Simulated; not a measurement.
**Cd_Si (−2) in a 72-atom cell of SiO2 (P3_121)**

How does the lattice of SiO2 (P3_121) respond to Cd_Si at charge −2, and which states lie at the filling edge? The model is a cell of 72 host atoms with 1 Si taken out and 1 Cd put in.

Main program and level: unnamed code; plane-wave PAW DFT, r2SCAN; relaxation and single points of a defect supercell at fixed charge in a uniform background.

### 1. The starting structure

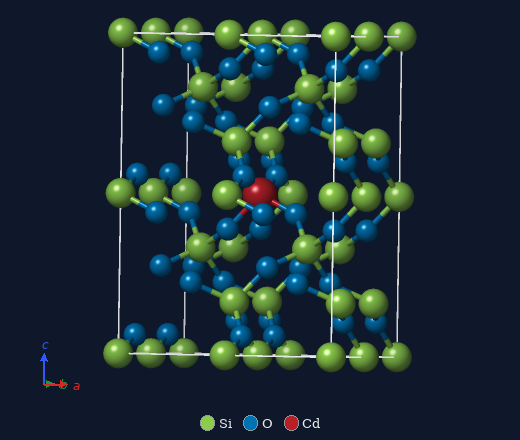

The starting structure, seen slightly off an axis (silicon green, oxygen blue, cadmium red). Bonds to atoms that aren't drawn are left out. Some periodic images of atoms are drawn too.

The cell holds 72 atoms: 23 Si, 48 O and 1 Cd. Its edges and angles: a = 9.842 Å, b = 9.842 Å, c = 10.833 Å, α = 90.0°, β = 90.0°, γ = 120.0°. It derives from SiO2 (space group P3_121). Nearest the centre at fractional (0.266, 0.266, 0.500): Cd10 at 0.00 Å, O9 at 1.61 Å, O14 at 1.61 Å, O16 at 1.62 Å, O4 at 1.62 Å, Si30 at 3.06 Å, Si38 at 3.06 Å, Si12 at 3.06 Å. The cell carries charge −2.

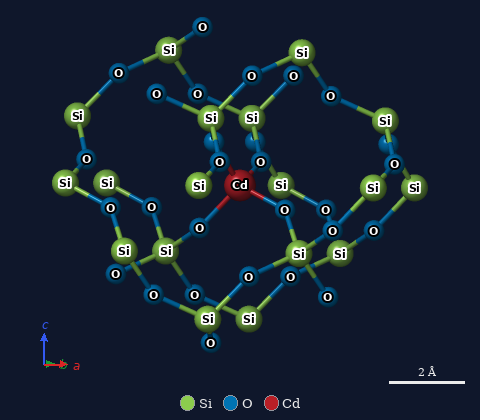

The atoms within 5 Å of the centre.

The host's dielectric constants go in as inputs: (2.49, 2.49, 2.52) for the electrons alone, (4.64, 4.64, 4.86) with the ions, computed on the host (DFPT, PBEsol, on the r2SCAN cell), and a cell off the functional's own equilibrium shifts the ionic part.

The cell's shortest repeat is 9.8 Å.

### 2. Relaxing the atoms, r2SCAN

Random displacements of about 0.05 Å break the site symmetry at the start, so that the relaxation can reach a distorted minimum if there is one. Forces are taken at one point at (¼, ¼, ¼). The cell holds 2 electrons more than the neutral one, with a uniform background that keeps it neutral on the whole.

Input file qm2.relax/input.yaml:

```yaml
crystal:
  lattice:
    - [9.84220413, 0.0, 0.0]
    - [-4.92110207, 8.52359881, 0.0]
    - [0.0, 0.0, 10.83306953]
  atoms:
    - { symbol: Si, position: [0.26551436, 0.26551436, 0.0] }
    - { symbol: Si, position: [0.0, 0.23448564, 0.33333333] }
    - { symbol: Si, position: [0.23448564, 0.0, 0.16666667] }
    - { symbol: O, position: [0.13451903, 0.2066065, 0.39229212] }
    - { symbol: O, position: [0.2933935, 0.42791253, 0.05895878] }
    - { symbol: O, position: [0.07208747, 0.36548097, 0.22562545] }
    - { symbol: O, position: [0.2066065, 0.13451903, 0.10770788] }
    - { symbol: O, position: [0.36548097, 0.07208747, 0.27437455] }
    - { symbol: O, position: [0.42791253, 0.2933935, 0.44104122] }
    - { symbol: Cd, position: [0.26551436, 0.26551436, 0.5] }
    - { symbol: Si, position: [0.0, 0.23448564, 0.83333333] }
    - { symbol: Si, position: [0.23448564, 0.0, 0.66666667] }
    - { symbol: O, position: [0.13451903, 0.2066065, 0.89229212] }
    - { symbol: O, position: [0.2933935, 0.42791253, 0.55895878] }
    - { symbol: O, position: [0.07208747, 0.36548097, 0.72562545] }
    - { symbol: O, position: [0.2066065, 0.13451903, 0.60770788] }
    - { symbol: O, position: [0.36548097, 0.07208747, 0.77437455] }
    - { symbol: O, position: [0.42791253, 0.2933935, 0.94104122] }
    - { symbol: Si, position: [0.26551436, 0.76551436, 0.0] }
    - { symbol: Si, position: [0.0, 0.73448564, 0.33333333] }
    - { symbol: Si, position: [0.23448564, 0.5, 0.16666667] }
    - { symbol: O, position: [0.13451903, 0.7066065, 0.39229212] }
    - { symbol: O, position: [0.2933935, 0.92791253, 0.05895878] }
    - { symbol: O, position: [0.07208747, 0.86548097, 0.22562545] }
    - { symbol: O, position: [0.2066065, 0.63451903, 0.10770788] }
    - { symbol: O, position: [0.36548097, 0.57208747, 0.27437455] }
    - { symbol: O, position: [0.42791253, 0.7933935, 0.44104122] }
    - { symbol: Si, position: [0.26551436, 0.76551436, 0.5] }
    - { symbol: Si, position: [0.0, 0.73448564, 0.83333333] }
    - { symbol: Si, position: [0.23448564, 0.5, 0.66666667] }
    - { symbol: O, position: [0.13451903, 0.7066065, 0.89229212] }
    - { symbol: O, position: [0.2933935, 0.92791253, 0.55895878] }
    - { symbol: O, position: [0.07208747, 0.86548097, 0.72562545] }
    - { symbol: O, position: [0.2066065, 0.63451903, 0.60770788] }
    - { symbol: O, position: [0.36548097, 0.57208747, 0.77437455] }
    - { symbol: O, position: [0.42791253, 0.7933935, 0.94104122] }
    - { symbol: Si, position: [0.76551436, 0.26551436, 0.0] }
    - { symbol: Si, position: [0.5, 0.23448564, 0.33333333] }
    - { symbol: Si, position: [0.73448564, 0.0, 0.16666667] }
    - { symbol: O, position: [0.63451903, 0.2066065, 0.39229212] }
    - { symbol: O, position: [0.7933935, 0.42791253, 0.05895878] }
    - { symbol: O, position: [0.57208747, 0.36548097, 0.22562545] }
    - { symbol: O, position: [0.7066065, 0.13451903, 0.10770788] }
    - { symbol: O, position: [0.86548097, 0.07208747, 0.27437455] }
    - { symbol: O, position: [0.92791253, 0.2933935, 0.44104122] }
    - { symbol: Si, position: [0.76551436, 0.26551436, 0.5] }
    - { symbol: Si, position: [0.5, 0.23448564, 0.83333333] }
    - { symbol: Si, position: [0.73448564, 0.0, 0.66666667] }
    - { symbol: O, position: [0.63451903, 0.2066065, 0.89229212] }
    - { symbol: O, position: [0.7933935, 0.42791253, 0.55895878] }
    - { symbol: O, position: [0.57208747, 0.36548097, 0.72562545] }
    - { symbol: O, position: [0.7066065, 0.13451903, 0.60770788] }
    - { symbol: O, position: [0.86548097, 0.07208747, 0.77437455] }
    - { symbol: O, position: [0.92791253, 0.2933935, 0.94104122] }
    - { symbol: Si, position: [0.76551436, 0.76551436, 0.0] }
    - { symbol: Si, position: [0.5, 0.73448564, 0.33333333] }
    - { symbol: Si, position: [0.73448564, 0.5, 0.16666667] }
    - { symbol: O, position: [0.63451903, 0.7066065, 0.39229212] }
    - { symbol: O, position: [0.7933935, 0.92791253, 0.05895878] }
    - { symbol: O, position: [0.57208747, 0.86548097, 0.22562545] }
    - { symbol: O, position: [0.7066065, 0.63451903, 0.10770788] }
    - { symbol: O, position: [0.86548097, 0.57208747, 0.27437455] }
    - { symbol: O, position: [0.92791253, 0.7933935, 0.44104122] }
    - { symbol: Si, position: [0.76551436, 0.76551436, 0.5] }
    - { symbol: Si, position: [0.5, 0.73448564, 0.83333333] }
    - { symbol: Si, position: [0.73448564, 0.5, 0.66666667] }
    - { symbol: O, position: [0.63451903, 0.7066065, 0.89229212] }
    - { symbol: O, position: [0.7933935, 0.92791253, 0.55895878] }
    - { symbol: O, position: [0.57208747, 0.86548097, 0.72562545] }
    - { symbol: O, position: [0.7066065, 0.63451903, 0.60770788] }
    - { symbol: O, position: [0.86548097, 0.57208747, 0.77437455] }
    - { symbol: O, position: [0.92791253, 0.7933935, 0.94104122] }
  host:
    repeats: [2, 2, 2]
    atoms:
      - { symbol: Si, position: [0.53102872, 0.53102872, 0.0] }
      - { symbol: Si, position: [0.0, 0.46897128, 0.66666667] }
      # ... 7 more atoms of the perfect host
total_charge: -2
basis:
  ecutwfc: 500
  xc_grid: 2
hamiltonian:
  xc: r2scan
  pseudopotentials: { kind: paw, paw: { folder: soft_1 } }
kpoints:
  mp_grid: { grid: [1, 1, 1], shift: [0.25, 0.25, 0.25] }
scf:
  occupations: { method: fixed }
  max_iter: 80
output:
  forces: true
  charged_corrections:
    epsilon: [2.49, 2.49, 2.52]
    static_epsilon: [4.64, 4.64, 4.86]
    defect_position: [0.265514, 0.265514, 0.5]
relax:
  f_tol: 0.02
  max_steps: 80
  random_displacement: { amplitude: 0.05, seed: 6000 }
checkpoint:
  write: "../qm2.relax.run"
  compress: false
  write_wavefunctions: true
  write_every: 100000
```

The run is started by

```sh
$ dft run input.yaml --threads 4 --pin off --max-ram 15073MiB --backend cpu --events-out ev --progress --plain --runs-dir out
```

Numbers of over 12 decimals in the logs are rounded to 6 here.

What it wrote:

```text
[... repeated set-up lines and file paths are left out, and long positions are rounded to six places ...]
Engine: dft, aarch64-unknown-linux-gnu
Pseudopotentials: kind: paw
Pseudopotential: Si, paw, valence charge 4, recommended cutoff 500 eV (meta_gga), soft_1/Si.paw
Pseudopotential: O, paw, valence charge 6, recommended cutoff 500 eV (meta_gga), soft_1/O.paw
Pseudopotential: Cd, paw, valence charge 20, recommended cutoff 500 eV (meta_gga), soft_1/Cd.paw
Functional definition: r2SCAN
  parameter k0 = 0.174
  parameter k1 = 0.065
  parameter a1 = 4.9479
  exchange = r2scan_x(k0 = k0, k1 = k1, a1 = a1)
  correlation = r2scan_c
Crystal: 72 atoms, lattice volume = 908.797 Å³
Basis set: ecut = 500 eV, 23025 PW (Γ), exchange–correlation on 144×144×160 points (8 copies of the dense FFT grid, shifted against one another)
Bands: 273, of which v1, the nominal top of the filled ones, is band 201 counted from 1 (200 counted from 0)
Symmetry: 1 space group operations
k-points: 1
Non-local potential: Si, projectors of the file, l = 0: 2, l = 1: 2, l = 2: 1
Non-local potential: O, projectors of the file, l = 0: 2, l = 1: 2, l = 2: 1
Non-local potential: Cd, projectors of the file, l = 0: 3, l = 1: 2, l = 2: 2, l = 3: 1
PAW form: soft (Blöchl's): semilocal exchange-correlation on the pseudo side does not see the compensation charge
PAW frozen core: Si, regenerated for the run's functional (the file was generated under x = pbe(κ = 0.804, μ = 0.219515), c = pbe(β = 0.066725))
PAW frozen core: O, regenerated for the run's functional (the file was generated under x = pbe(κ = 0.804, μ = 0.219515), c = pbe(β = 0.066725))
PAW frozen core: Cd, regenerated for the run's functional (the file was generated under x = pbe(κ = 0.804, μ = 0.219515), c = pbe(β = 0.066725))
PAW one-centre angular grid: Si, 302 points (default); XC on 160 Gauss nodes
PAW one-centre angular grid: O, 302 points (default); XC on 160 Gauss nodes
PAW one-centre angular grid: Cd, 590 points (default); XC on 160 Gauss nodes
Initial density: superposition of atomic densities (chi_scale 0.1, normalization cell, long waves kept (reshape's long-wave potential 0.71 eV rms))
Initial wavefunctions: pseudopotential atomic-orbital guess
Functional: x = r2scan, c = r2scan; τ floored in thin density (d = 2e-4 eV/Å³)
SCF iter   1: F=—  HF=-50350.788975 eV  |F-HF|=—  |Δ(HF+E_count)|=         —  Δρ=1.27e-1  dr2=1.61e2  dr2_τ=1.61e1  ethr=3.10e-3  ⟨swp⟩=5.0  Hψ=1032  notcnv=0  defer=70
preconditioner: auto → Resta (q_TF=auto, 2.382 Å⁻¹)  ε∞=2.6  [insulator: Δε(μ)=7.156 eV  Ē_g=19.301 eV  n_scr=212 (ndim 8)  ℏωp=24.4 eV  f_vac=0.007  ε∞_Penn≈2.6]
SCF iter   2: F=—  HF=-50311.457735 eV  |F-HF|=—  |Δ(HF+E_count)|=    3.93e1  Δρ=4.40e-2  dr2=1.39e1  dr2_τ=2.69e0  ethr=3.10e-3  ⟨swp⟩=3.0  Hψ=639  notcnv=0  defer=69
SCF iter   3: F=—  HF=-50312.529335 eV  |F-HF|=—  |Δ(HF+E_count)|=    1.07e0  Δρ=2.10e-2  dr2=2.99e0  dr2_τ=1.71e-1  ethr=3.10e-3  ⟨swp⟩=3.0  Hψ=294  notcnv=0  defer=70
SCF iter   4: F=—  HF=-50312.704212 eV  |F-HF|=—  |Δ(HF+E_count)|=   1.75e-1  Δρ=4.68e-3  dr2=1.25e-1  dr2_τ=1.97e-2  ethr=7.44e-4  ⟨swp⟩=3.0  Hψ=488  notcnv=0  defer=70
SCF iter   5: F=—  HF=-50312.701290 eV  |F-HF|=—  |Δ(HF+E_count)|=   2.92e-3  Δρ=1.65e-3  dr2=2.88e-2  dr2_τ=1.56e-3  ethr=3.12e-5  ⟨swp⟩=3.0  Hψ=487  notcnv=0  defer=70
SCF iter   6: F=—  HF=-50312.705129 eV  |F-HF|=—  |Δ(HF+E_count)|=   3.84e-3  Δρ=8.43e-4  dr2=6.61e-3  dr2_τ=6.30e-4  ethr=7.17e-6  ⟨swp⟩=3.0  Hψ=413  notcnv=0  defer=70
SCF iter   7: F=—  HF=-50312.705539 eV  |F-HF|=—  |Δ(HF+E_count)|=   4.10e-4  Δρ=2.82e-4  dr2=1.08e-3  dr2_τ=3.20e-5  ethr=1.64e-6  ⟨swp⟩=2.0  Hψ=433  notcnv=0  defer=70
SCF iter   8: F=—  HF=-50312.705546 eV  |F-HF|=—  |Δ(HF+E_count)|=   7.01e-6  Δρ=6.83e-5  dr2=3.81e-5  dr2_τ=3.12e-6  ethr=2.70e-7  ⟨swp⟩=3.0  Hψ=408  notcnv=0  defer=70
SCF iter   9: F=-50312.705565 eV  HF=-50312.705571 eV  |F-HF|=5.93e-6  |Δ(HF+E_count)|=   2.51e-5  Δρ=3.37e-5  dr2=9.41e-6  dr2_τ=8.36e-7  ethr=2.49e-9  ⟨swp⟩=6.0  Hψ=950  notcnv=0
SCF 1 converged in 9 iterations: F = -50312.705565 eV  dr2 = 9.41e-6
  greatest PAW one-centre occupation: 1.002 electrons in one spin orbital (limit 2), on the Cd atom at site 9 (counted from 0), in its partial waves of l = 1
relax step   1: F+E_penalty+E_count = -50312.70556542 eV  Δ(F+E_penalty+E_count) = +0.000e0 eV  max|allowed force component| = 2.933e1 eV/Å  Δτ_max = 0.0000 Å  (9 SCF iters, dr2 threshold 1.00e-5 eV, accepted)
[... the SCF cycles and remarks between the steps are left out from here to the last step ...]
relax step   2: F+E_penalty+E_count = -50325.54462857 eV  Δ(F+E_penalty+E_count) = -1.284e1 eV  max|allowed force component| = 1.112e1 eV/Å  Δτ_max = 0.1948 Å  (6 SCF iters, dr2 threshold 1.00e-4 eV, accepted)
relax step   3: F+E_penalty+E_count = -50331.08074222 eV  Δ(F+E_penalty+E_count) = -5.536e0 eV  max|allowed force component| = 2.644e0 eV/Å  Δτ_max = 0.1937 Å  (6 SCF iters, dr2 threshold 1.00e-4 eV, accepted)
relax step   4: F+E_penalty+E_count = -50332.77400605 eV  Δ(F+E_penalty+E_count) = -1.693e0 eV  max|allowed force component| = 9.782e-1 eV/Å  Δτ_max = 0.1935 Å  (6 SCF iters, dr2 threshold 1.00e-4 eV, accepted)
relax step   5: F+E_penalty+E_count = -50333.36437729 eV  Δ(F+E_penalty+E_count) = -5.904e-1 eV  max|allowed force component| = 4.159e-1 eV/Å  Δτ_max = 0.2000 Å  (7 SCF iters, dr2 threshold 5.98e-5 eV, accepted)
relax step   6: F+E_penalty+E_count = -50333.54732298 eV  Δ(F+E_penalty+E_count) = -1.829e-1 eV  max|allowed force component| = 1.145e-1 eV/Å  Δτ_max = 0.1230 Å  (7 SCF iters, dr2 threshold 2.37e-5 eV, accepted)
relax step   7: F+E_penalty+E_count = -50333.55786667 eV  Δ(F+E_penalty+E_count) = -1.054e-2 eV  max|allowed force component| = 4.429e-2 eV/Å  Δτ_max = 0.0303 Å  (7 SCF iters, dr2 threshold 9.95e-7 eV, accepted)
SCF iter   1: F=—  HF=-50333.552686 eV  |F-HF|=—  |Δ(HF+E_count)|=         —  Δρ=1.09e-3  dr2=7.36e-3  dr2_τ=7.82e-2  ethr=1.60e-5  ⟨swp⟩=6.0  Hψ=546  notcnv=0  defer=70
SCF iter   2: F=—  HF=-50333.558686 eV  |F-HF|=—  |Δ(HF+E_count)|=   6.00e-3  Δρ=5.90e-4  dr2=2.04e-3  dr2_τ=1.35e-4  ethr=1.83e-6  ⟨swp⟩=3.0  Hψ=485  notcnv=0  defer=70
SCF iter   3: F=—  HF=-50333.558490 eV  |F-HF|=—  |Δ(HF+E_count)|=   1.96e-4  Δρ=1.69e-4  dr2=1.31e-4  dr2_τ=3.80e-5  ethr=5.08e-7  ⟨swp⟩=2.0  Hψ=408  notcnv=0  defer=70
SCF iter   4: F=—  HF=-50333.558529 eV  |F-HF|=—  |Δ(HF+E_count)|=   3.90e-5  Δρ=6.54e-5  dr2=2.02e-5  dr2_τ=3.24e-6  ethr=3.26e-8  ⟨swp⟩=2.0  Hψ=386  notcnv=0  defer=67
SCF iter   5: F=—  HF=-50333.559316 eV  |F-HF|=—  |Δ(HF+E_count)|=   7.87e-4  Δρ=2.47e-5  dr2=3.36e-6  dr2_τ=4.30e-7  ethr=5.03e-9  ⟨swp⟩=3.0  Hψ=365  notcnv=0  defer=66
SCF iter   6: F=—  HF=-50333.559318 eV  |F-HF|=—  |Δ(HF+E_count)|=   1.41e-6  Δρ=1.03e-5  dr2=6.25e-7  dr2_τ=6.17e-8  ethr=8.35e-10  ⟨swp⟩=3.0  Hψ=361  notcnv=0  defer=66
SCF iter   7: F=-50333.559318 eV  HF=-50333.559318 eV  |F-HF|=3.35e-8  |Δ(HF+E_count)|=   1.36e-7  Δρ=2.09e-6  dr2=3.57e-8  dr2_τ=3.67e-9  ethr=2.49e-11  ⟨swp⟩=3.0  Hψ=1061  notcnv=0
SCF 8 converged in 7 iterations: F = -50333.559318 eV  dr2 = 3.57e-8
relax step   8: F+E_penalty+E_count = -50333.55931777 eV  Δ(F+E_penalty+E_count) = -1.451e-3 eV  max|allowed force component| = 1.217e-2 eV/Å  Δτ_max = 0.0178 Å  (7 SCF iters, accepted)
NSCF: frozen V_eff on 1 k-points
the band table was solved once a step of the walk had ended and its energy, with any forces and stress, was formed, with the checks that follow a solve (1464 applications of the Hamiltonian). They found nothing against the state; [...]
iter 1 solved again at ethr=8.89e-12 eV; its pass at ethr=3.10e-3 eV (dr2=3.57e-8 eV) is discarded
SCF iter   1: F=—  HF=-50333.559318 eV  |F-HF|=—  |Δ(HF+E_count)|=         —  Δρ=2.09e-6  dr2=3.57e-8  dr2_τ=3.68e-9  ethr=8.89e-12  ⟨swp⟩=1.0  Hψ=758  notcnv=0
SCF iter   2: F=-50333.559318 eV  HF=-50333.559318 eV  |F-HF|=1.59e-8  |Δ(HF+E_count)|=   2.26e-8  Δρ=1.23e-6  dr2=1.43e-8  dr2_τ=8.35e-10  ethr=8.88e-12  ⟨swp⟩=4.0  Hψ=637  notcnv=0
SCF 9 converged in 2 iterations: F = -50333.559318 eV  dr2 = 1.43e-8
NSCF: frozen V_eff on 1 k-points
the band table was solved once a step of the walk had ended and its energy, with any forces and stress, was formed, with the checks that follow a solve (948 applications of the Hamiltonian). They found nothing against the state; [...]
SCF converged after 2 iterations
Free energy (F): -50333.559318 eV
Harris-Foulkes:  -50333.559318 eV  (|F-HF|=1.59e-8)
Internal energy: -50333.559318 eV  (E = F + TS)
E sigma→0 (E₀):  -50333.559318 eV
Fermi energy:    3.708818 eV
--- Per-component energies (eV) ---
  E_band       = -2364.639408
  E_kinetic    = 9820.149696
  E_local      = -27790.945952  (includes V_loc(G=0)·N_el)
  E_nonlocal   = 3101.091595
  E_hartree    = 10682.867776
  E_xc         = -4835.334603
  E_vxc        = -6412.817321  (∫ρ·V_xc dr)
  E_paw        = -24009.534232  (= ΣΔE_a)
  E_vpaw       = -2850.058308  (= ΣTr[D̂ρ^β])
  E_aug_tail   = 0.013514  (compensation charges beyond the density's cutoff)
  E_vtau       = 402.191184  (kinetic-family band-sum trace: ∫τ·v_τ [+ j·A + Jᵃ·Aᵃ] dr)
  E_ewald      = -17298.011211
  E_core_change = -3.855900  (= ΣΔE_core)
  E_smearing   = -0.000000  (= −TS)
  E_closure    = -0.000000  (closes the sum)
  E_deformation_potential = -24.033397  (in the stress; not in F)
  Σ components = -50333.559318   (vs F -50333.559318, Δ=0.00e0)
--- Forces (eV/Å), atoms counted from 1 ---
  atom   1  Si    -0.00144752    -0.00277833    -0.00266047
  atom   2  Si    -0.00988310    -0.00895124    -0.00361295
  [... 1 atom left out ...]
  atom   4  O      0.00007862     0.00418197    -0.00028837
  [... 4 atoms left out ...]
  atom   9  O     -0.00257933     0.00272772     0.00201487
  atom  10  Cd    -0.00158190    -0.00162829     0.00563304
  [... 1 atom left out ...]
  atom  12  Si    -0.00734863    -0.00863181     0.00422847
  [... 1 atom left out ...]
  atom  14  O      0.00654189    -0.00214203    -0.00333272
  [... 1 atom left out ...]
  atom  16  O      0.00458312     0.00221477    -0.00070456
  [... 13 atoms left out ...]
  atom  30  Si    -0.00581557    -0.00188019     0.01107698
  [... 1 atom left out ...]
  atom  32  O      0.00030023     0.00117642    -0.00018988
  [... 5 atoms left out ...]
  atom  38  Si     0.00076143    -0.00759909    -0.01119933
  [... 34 atoms left out ...]
  max |Σ_I F_I| component: 1.07e-3 eV/Å
--- Charged-cell corrections in eV (Makov–Payne, q = -2.000 e, ε = [4.640, 4.640, 4.860]) ---
  F (periodic)     = -50333.559318  (uncorrected; the corrections below are reported, never added to it)
  E_corr1          = +1.791898  (monopole, q²α_M/2ε̄L, of the cell on which ε is isotropic)
  F Makov-Payne    = -50331.767420  (F + E_corr1; no measured alignment; for a localised charge, not one spread in a band: unchecked)
  no potential alignment in this run, which stands beside a crystal: run the host's input off dft write-host-input, and read the two finished runs by dft place-levels (neither reads a slab, a wire or a sheet, whose cell leaves a vacuum)
--- Band table (eV) ---
  k-point 0: bands = ["-97.7374", "-57.9556", "-57.9171", "-57.9066", [... 265 left out ...] "15.0404", "15.0699", "15.1626", "15.2024"]
--- Relaxed structure (8 steps of the walk, 8 accepted, 0 SCFs on fresh bases) ---
  F+E_penalty+E_count = -50333.55931777 eV   max|allowed force component| = 1.217e-2 eV/Å
  atoms:
    - { symbol: Si, position: [0.274575, 0.274421, 0.000215] }
    - { symbol: Si, position: [0.006762, 0.218126, 0.322217] }
    [... 1 atom left out ...]
    - { symbol: O, position: [0.141256, 0.181578, 0.346752] }
    [... 4 atoms left out ...]
    - { symbol: O, position: [0.508801, 0.319979, 0.449763] }
    - { symbol: Cd, position: [0.290515, 0.290445, 0.500010] }
    [... 1 atom left out ...]
    - { symbol: Si, position: [0.218460, 0.006896, 0.678242] }
    [... 1 atom left out ...]
    - { symbol: O, position: [0.319463, 0.508479, 0.550390] }
    [... 1 atom left out ...]
    - { symbol: O, position: [0.181990, 0.141402, 0.653495] }
    [... 13 atoms left out ...]
    - { symbol: Si, position: [0.235863, 0.527959, 0.665521] }
    [... 1 atom left out ...]
    - { symbol: O, position: [0.278528, 0.949039, 0.557655] }
    [... 5 atoms left out ...]
    - { symbol: Si, position: [0.528197, 0.235910, 0.334898] }
    [... 34 atoms left out ...]
```

It took 2.8 min on 4 threads of Arm Neoverse V1, shared host; peak memory 2.2 GiB.

[end of part 1 of 2]

[Logs are printed without paths, hosts, clocks, repeated set-up lines and the standing remarks that a program may print on its own settings, such as how far it seeks lower states.]

[Hosts, paths, dates, database ids (printed as entryN), source tags and the programs' standing remarks are cut or masked in the printed files.]

[A defect's name tells the site on which it was built; relaxed atoms can leave that site.]

[For some hosts the program warned that the k-mesh of the response run may be too coarse for force constants and the static dielectric constant; such warnings are not shown here.]
